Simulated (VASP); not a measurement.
# The defect H_Cl in a supercell of LiCl (Fm-3m), part 3 of 9

Aim: the formation energy and local structure of the defect H_Cl in LiCl (Fm-3m). The start is a computed cell from the Materials Project.

VASP 6.6.1, plane waves and PAW; the level of theory is named at each step.

So far. Step 2 (The host at zero pressure): The run ended after 2 ionic steps, 0.000 eV below its first step, once forces and stress met EDIFFG = -0.02. The relaxed cell has a = 5.079 Å (conventional setting).

## Step 3: The host's dielectric tensor, for the charge correction (continued)

Level of this step: PBEsol; plane waves and PAW (Li, Cl) (VASP).

Lines of the infrared spectrum (strongest = 100):

```csv
position (cm⁻¹),lines merged,"squared mode dipole, relative"
202,3,100
```

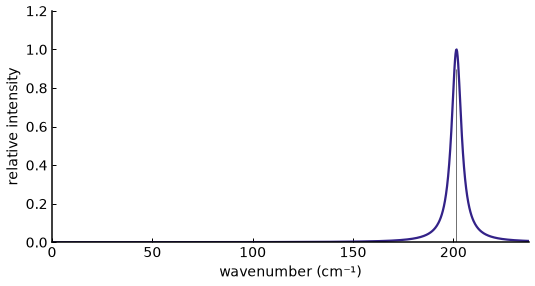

The infrared spectrum, broadened with Lorentzians of width 6 cm⁻¹; bars mark the lines.

The electrons screen with a mean of 3.04 and the ions add 8.57; the sum enters the correction.

## Step 4: The supercell without the defect

System of this step: LiCl (Fm-3m). The cell holds 54 atoms: 27 Li and 27 Cl. Cell: a = 10.774 Å, b = 10.774 Å, c = 10.774 Å, α = 60.0°, β = 60.0°, γ = 60.0°. It derives from LiCl (LiCl (Fm-3m)).

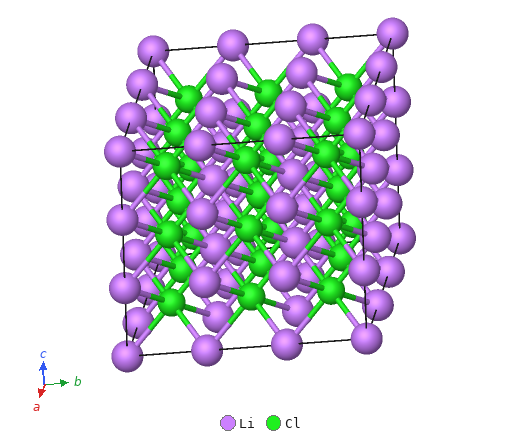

The cell of this step (lithium purple, chlorine green). Bonds to atoms that aren't drawn are left out. Some periodic images of atoms are drawn too.

The same cell, mesh and cutoff without the defect give the energy to subtract and, in a gapped host, the band edges to count from, so that most errors cancel.

The input, INCAR:

```
SYSTEM = LiCl
PREC = Normal
ENCUT = 300
EDIFF = 1E-05
NELM = 120
ISMEAR = 0
SIGMA = 0.05
LREAL = Auto
ALGO = Fast
GGA = PS
LORBIT = 11
LWAVE = .FALSE.
LCHARG = .FALSE.
KPAR = 4
```

The input, POSCAR:

```
LiCl
1.0
    0.0000000000      7.6181400852      7.6181400852
    7.6181400852      0.0000000000      7.6181400852
    7.6181400852      7.6181400852      0.0000000000
Li Cl
27 27
Direct
    0.0000000000      0.0000000000      0.0000000000
    0.0000000000      0.0000000000      0.3333333333
    0.0000000000      0.0000000000      0.6666666667
    0.0000000000      0.3333333333      0.0000000000
    0.0000000000      0.3333333333      0.3333333333
    0.0000000000      0.3333333333      0.6666666667
    0.0000000000      0.6666666667      0.0000000000
    0.0000000000      0.6666666667      0.3333333333
    0.0000000000      0.6666666667      0.6666666667
    0.3333333333      0.0000000000      0.0000000000
    0.3333333333      0.0000000000      0.3333333333
    0.3333333333      0.0000000000      0.6666666667
    0.3333333333      0.3333333333      0.0000000000
    0.3333333333      0.3333333333      0.3333333333
    0.3333333333      0.3333333333      0.6666666667
    0.3333333333      0.6666666667      0.0000000000
    0.3333333333      0.6666666667      0.3333333333
    0.3333333333      0.6666666667      0.6666666667
    0.6666666667      0.0000000000      0.0000000000
    0.6666666667      0.0000000000      0.3333333333
    0.6666666667      0.0000000000      0.6666666667
    0.6666666667      0.3333333333      0.0000000000
    0.6666666667      0.3333333333      0.3333333333
    0.6666666667      0.3333333333      0.6666666667
    0.6666666667      0.6666666667      0.0000000000
    0.6666666667      0.6666666667      0.3333333333
    0.6666666667      0.6666666667      0.6666666667
    0.1666666667      0.1666666667      0.1666666667
    0.1666666667      0.1666666667      0.5000000000
    0.1666666667      0.1666666667      0.8333333333
    0.1666666667      0.5000000000      0.1666666667
    0.1666666667      0.5000000000      0.5000000000
    0.1666666667      0.5000000000      0.8333333333
    0.1666666667      0.8333333333      0.1666666667
    0.1666666667      0.8333333333      0.5000000000
    0.1666666667      0.8333333333      0.8333333333
    0.5000000000      0.1666666667      0.1666666667
    0.5000000000      0.1666666667      0.5000000000
    0.5000000000      0.1666666667      0.8333333333
    0.5000000000      0.5000000000      0.1666666667
    0.5000000000      0.5000000000      0.5000000000
    0.5000000000      0.5000000000      0.8333333333
    0.5000000000      0.8333333333      0.1666666667
    0.5000000000      0.8333333333      0.5000000000
    0.5000000000      0.8333333333      0.8333333333
    0.8333333333      0.1666666667      0.1666666667
    0.8333333333      0.1666666667      0.5000000000
    0.8333333333      0.1666666667      0.8333333333
    0.8333333333      0.5000000000      0.1666666667
    0.8333333333      0.5000000000      0.5000000000
    0.8333333333      0.5000000000      0.8333333333
    0.8333333333      0.8333333333      0.1666666667
    0.8333333333      0.8333333333      0.5000000000
    0.8333333333      0.8333333333      0.8333333333
```

The input, KPOINTS:

```
Automatic mesh
0
Gamma
2 2 2
0 0 0
```

PAW data sets: Li and Cl (PBE family, release 64).

The run is started by

```console
$ mpirun -np 4 vasp_std
```

The log of the run:

```text
[banner, memory and clock lines left out]
running    4 mpi-ranks, on    1 nodes
 distrk:  each k-point on    1 cores,    4 groups
 distr:  one band on    1 cores,    1 groups

 POSCAR found type information on POSCAR LiCl
 POSCAR found :  2 types and      54 ions
 [... a notice as in an earlier step ...]

 LDA part: xc-table for (Slater+PW92), standard interpolation
 POSCAR, INCAR and KPOINTS ok, starting setup
 FFT: planning ... GRIDC
 FFT: planning ... GRID_SOFT
 FFT: planning ... GRID
 WAVECAR not read
 entering main loop
       N       E                     dE             d eps       ncg     rms          rms(c)
DAV:   1     0.106045241451E+04    0.10605E+04   -0.67220E+04   840   0.871E+02
DAV:   2    -0.106543693641E+03   -0.11670E+04   -0.11407E+04  1040   0.201E+02
DAV:   3    -0.205336874456E+03   -0.98793E+02   -0.98535E+02   960   0.692E+01
DAV:   4    -0.207013330675E+03   -0.16765E+01   -0.16734E+01  1000   0.106E+01
DAV:   5    -0.207050512702E+03   -0.37182E-01   -0.37166E-01   960   0.155E+00    0.111E+01
RMM:   6    -0.205819300087E+03    0.12312E+01   -0.29529E+00   875   0.309E+00    0.760E+00
RMM:   7    -0.205924604677E+03   -0.10530E+00   -0.23544E+00   937   0.276E+00    0.357E+00
RMM:   8    -0.205933442215E+03   -0.88375E-02   -0.29950E-01   915   0.109E+00    0.144E+00
RMM:   9    -0.205927248244E+03    0.61940E-02   -0.24107E-02   980   0.357E-01    0.419E-01
RMM:  10    -0.205927704577E+03   -0.45633E-03   -0.35039E-03   998   0.124E-01    0.409E-01
RMM:  11    -0.205928005868E+03   -0.30129E-03   -0.77722E-03   982   0.156E-01    0.165E-01
RMM:  12    -0.205929403036E+03   -0.13972E-02   -0.39309E-03   984   0.118E-01    0.407E-01
RMM:  13    -0.205928757159E+03    0.64588E-03   -0.37264E-04   982   0.452E-02    0.317E-01
RMM:  14    -0.205928406625E+03    0.35053E-03   -0.27249E-04   979   0.324E-02    0.261E-01
RMM:  15    -0.205928347323E+03    0.59301E-04   -0.35910E-05   829   0.140E-02    0.244E-01
RMM:  16    -0.205927802789E+03    0.54453E-03   -0.12801E-03  1255   0.613E-02    0.906E-02
RMM:  17    -0.205927766037E+03    0.36752E-04   -0.35109E-05   732   0.116E-02    0.681E-02
RMM:  18    -0.205927769643E+03   -0.36056E-05   -0.50080E-06   630   0.521E-03
   1 F= -.20592777E+03 E0= -.20592777E+03  d E =-.718659E-13
```

Run time: 77 s. Hardware: 4 MPI ranks of AMD EPYC 7R43, shared host; peak memory 1.4 GiB.

OUTCAR, selected parts (step 4):

```text
  LATTYP: Found a face centered cubic cell.
 ALAT       =    15.2362801704

The static configuration has the point symmetry O_h .

 Found      3 irreducible k-points:

   k-points           NKPTS =      3   k-points in BZ     NKDIM =      3   number of bands    NBANDS=    136

   dimension x,y,z NGX =    48 NGY =   48 NGZ =   48
   dimension x,y,z NGXF=    96 NGYF=   96 NGZF=   96

   ENCUT  =  300.0 eV  22.05 Ry    4.70 a.u.  15.22 15.22 15.22*2*pi/ulx,y,z

   NELECT =     216.0000    total number of electrons

 E-fermi :   0.8739

 k-point     1 :       0.0000    0.0000    0.0000
  band No.  band energies     occupation
    ...
    104       0.4069      2.00000
    105       0.4069      2.00000
    106       0.6203      2.00000
    107       0.6204      2.00000
    108       0.6204      2.00000
    109       6.9230      0.00000
    110       7.5537      0.00000
    111       7.5537      0.00000
    112       7.5537      0.00000
    113       7.5537      0.00000
    ...

 k-point     2 :       0.5000    0.0000    0.0000
  band No.  band energies     occupation
    ...
    104       0.3432      2.00000
    105       0.5449      2.00000
    106       0.5449      2.00000
    107       0.5450      2.00000
    108       0.5450      2.00000
    109       7.2168      0.00000
    110       7.6149      0.00000
    111       7.6149      0.00000
    112       8.2910      0.00000
    113       8.2910      0.00000
    ...

  Total       -3.1257191     -3.1257191     -3.1257191     -0.0000000     -0.0000000      0.0000000
  in kB       -5.6634839     -5.6634839     -5.6634839     -0.0000000     -0.0000000      0.0000000
  external PRESSURE =      -5.6634839 kB  Pullay stress =       0.0000000 kB

  energy-cutoff  :      300.00
  volume of cell :      884.25
      direct lattice vectors                 reciprocal lattice vectors
     0.000000000  7.618140085  7.618140085    -0.065632818  0.065632818  0.065632818
     7.618140085  0.000000000  7.618140085     0.065632818 -0.065632818  0.065632818
     7.618140085  7.618140085  0.000000000     0.065632818  0.065632818 -0.065632818

 POSITION                                       TOTAL-FORCE (eV/Angst)
 -----------------------------------------------------------------------------------
      0.00000      0.00000      0.00000        -0.000000     -0.000000     -0.000000
      2.53938      2.53938      0.00000        -0.000000     -0.000000     -0.000000
      5.07876      5.07876      0.00000        -0.000000     -0.000000     -0.000000
      2.53938      0.00000      2.53938        -0.000000     -0.000000     -0.000000
      5.07876      2.53938      2.53938        -0.000000     -0.000000     -0.000000
      7.61814      5.07876      2.53938        -0.000000     -0.000000     -0.000000
      5.07876      0.00000      5.07876        -0.000000     -0.000000     -0.000000
      7.61814      2.53938      5.07876        -0.000000     -0.000000     -0.000000
     10.15752      5.07876      5.07876        -0.000000     -0.000000     -0.000000
      0.00000      2.53938      2.53938        -0.000000     -0.000000     -0.000000
      2.53938      5.07876      2.53938        -0.000000     -0.000000     -0.000000
      5.07876      7.61814      2.53938        -0.000000     -0.000000     -0.000000
      2.53938      2.53938      5.07876        -0.000000     -0.000000     -0.000000
      5.07876      5.07876      5.07876        -0.000000     -0.000000     -0.000000
      7.61814      7.61814      5.07876        -0.000000     -0.000000     -0.000000
      5.07876      2.53938      7.61814        -0.000000     -0.000000     -0.000000
      7.61814      5.07876      7.61814        -0.000000     -0.000000     -0.000000
     10.15752      7.61814      7.61814        -0.000000     -0.000000     -0.000000
      0.00000      5.07876      5.07876        -0.000000     -0.000000     -0.000000
      2.53938      7.61814      5.07876        -0.000000     -0.000000     -0.000000
      5.07876     10.15752      5.07876        -0.000000     -0.000000     -0.000000
      2.53938      5.07876      7.61814        -0.000000     -0.000000     -0.000000
      5.07876      7.61814      7.61814        -0.000000     -0.000000     -0.000000
      7.61814     10.15752      7.61814        -0.000000     -0.000000     -0.000000
      5.07876      5.07876     10.15752        -0.000000     -0.000000     -0.000000
      7.61814      7.61814     10.15752        -0.000000     -0.000000     -0.000000
     10.15752     10.15752     10.15752        -0.000000     -0.000000     -0.000000
      2.53938      2.53938      2.53938         0.000000     -0.000000      0.000000
      5.07876      5.07876      2.53938         0.000000     -0.000000     -0.000000
      7.61814      7.61814      2.53938         0.000000      0.000000      0.000000
      5.07876      2.53938      5.07876        -0.000000     -0.000000     -0.000000
      7.61814      5.07876      5.07876        -0.000000     -0.000000     -0.000000
     10.15752      7.61814      5.07876         0.000000      0.000000     -0.000000
      7.61814      2.53938      7.61814        -0.000000     -0.000000     -0.000000
     10.15752      5.07876      7.61814        -0.000000     -0.000000      0.000000
     12.69690      7.61814      7.61814        -0.000000      0.000000      0.000000
      2.53938      5.07876      5.07876         0.000000     -0.000000     -0.000000
      5.07876      7.61814      5.07876         0.000000     -0.000000     -0.000000
[...]
-----------------------------------------------------------------------------------
    total drift:                               -0.000000     -0.000000     -0.000000

  FREE ENERGIE OF THE ION-ELECTRON SYSTEM (eV)
  ---------------------------------------------------
  free  energy   TOTEN  =      -205.9277696431 eV

  energy  without entropy=     -205.9277696431  energy(sigma->0) =     -205.92776964

 total charge
# of ion       s       p       d       tot
------------------------------------------
    1        0.064   0.122   0.000   0.186
    2        0.064   0.122   0.000   0.186
    3        0.064   0.122   0.000   0.186
    4        0.064   0.122   0.000   0.186
    5        0.064   0.122   0.000   0.186
    6        0.064   0.122   0.000   0.186
    7        0.064   0.122   0.000   0.186
    8        0.064   0.122   0.000   0.186
    9        0.064   0.122   0.000   0.186
   10        0.064   0.122   0.000   0.186
   11        0.064   0.122   0.000   0.186
   12        0.064   0.122   0.000   0.186
   13        0.064   0.122   0.000   0.186
   14        0.064   0.122   0.000   0.186
   15        0.064   0.122   0.000   0.186
   16        0.064   0.122   0.000   0.186
   17        0.064   0.122   0.000   0.186
   18        0.064   0.122   0.000   0.186
   19        0.064   0.122   0.000   0.186
   20        0.064   0.122   0.000   0.186
   21        0.064   0.122   0.000   0.186
   22        0.064   0.122   0.000   0.186
   23        0.064   0.122   0.000   0.186
   24        0.064   0.122   0.000   0.186
   25        0.064   0.122   0.000   0.186
   26        0.064   0.122   0.000   0.186
   27        0.064   0.122   0.000   0.186
   28        1.579   3.570   0.000   5.149
   29        1.579   3.570   0.000   5.149
   30        1.579   3.570   0.000   5.149
   31        1.579   3.570   0.000   5.149
   32        1.579   3.570   0.000   5.149
   33        1.579   3.570   0.000   5.149
   34        1.579   3.570   0.000   5.149
   35        1.579   3.570   0.000   5.149
   36        1.579   3.570   0.000   5.149
   37        1.579   3.570   0.000   5.149
[...]
--------------------------------------------------
tot         44.365  99.679   0.000 144.045

[... 1 part as in an earlier step ...]

[... 4 further parts left out ...]
```

This step gave:

* electronic cycles: 18
* electrons: 216
* free energy (TOTEN): -205.9278 eV
* Fermi energy: 0.8739 eV
* gap on the k-mesh: 6.303 eV

No direct gap is given, since this cell folds other wave vectors onto the zone centre.

The perfect cell has a gap of 6.30 eV on this mesh, with its valence-band top at 0.620 eV, and charged states follow.

(Part 3 of 9 ends here.)

[Lines on the potential files, build, host, timing and source positions are cut from VASP's logs without a mark.]

[Logs are printed without paths, hosts, clocks, repeated set-up lines and the standing remarks that a program may print on its own settings, such as how far it seeks lower states.]

[Hosts, paths, dates, database ids (printed as entryN), source tags and the programs' standing remarks are cut or masked in the printed files.]

[Runs that stopped without an error message from VASP are left out.]

[In band tables of VASP the shares of atoms and orbitals are scaled to a sum of 1 inside the atoms' spheres.]
